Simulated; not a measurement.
# Atoms in ZnGaAsSe

ZnGaAsSe in the trigonal space group R3m; a = 3.949 Å and c = 19.430 Å. Cell and atoms were relaxed with PBEsol with D3(BJ) dispersion.

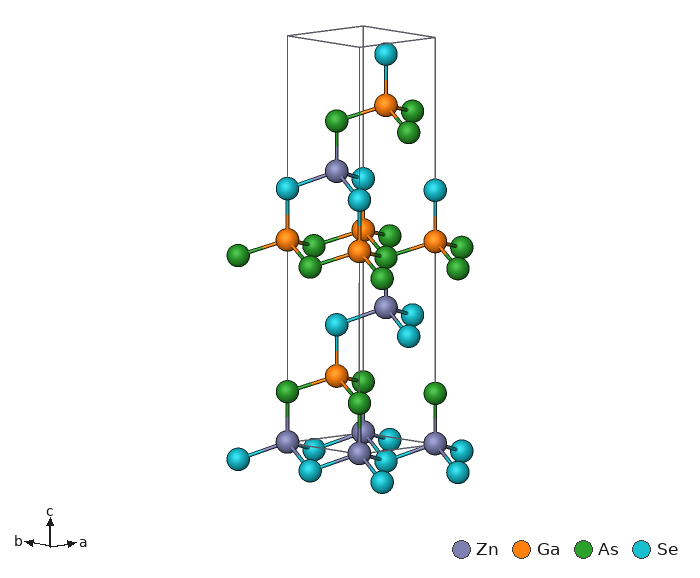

Thin lines mark the conventional cell. Atoms beyond the cell are drawn where they complete the neighbours of those inside.

Each Zn has three Se and one As neighbours, 2.40–2.44 Å away, at the corners of a tetrahedron. Each Ga has three As and one Se neighbours, 2.41–2.45 Å away, at the corners of a tetrahedron. Each As is bound to three Ga and one Zn. Each Se is bound to one Ga and three Zn. Taken together, the bonds run through the whole crystal in three dimensions.

With 3 formula units in a cell of 262.5 Å³ the density is 5.49 g/cm³. The structure is taken as given: this run doesn't tell whether it is the form that the compound takes at room conditions.

The run (cell relaxation, PBEsol+D3(BJ), ZnGaAsSe, 4 atoms, k-mesh 12×12×12, cutoff 420 eV) took 52 s on 2 threads of AMD EPYC 9R45 (Zen 5), shared host.
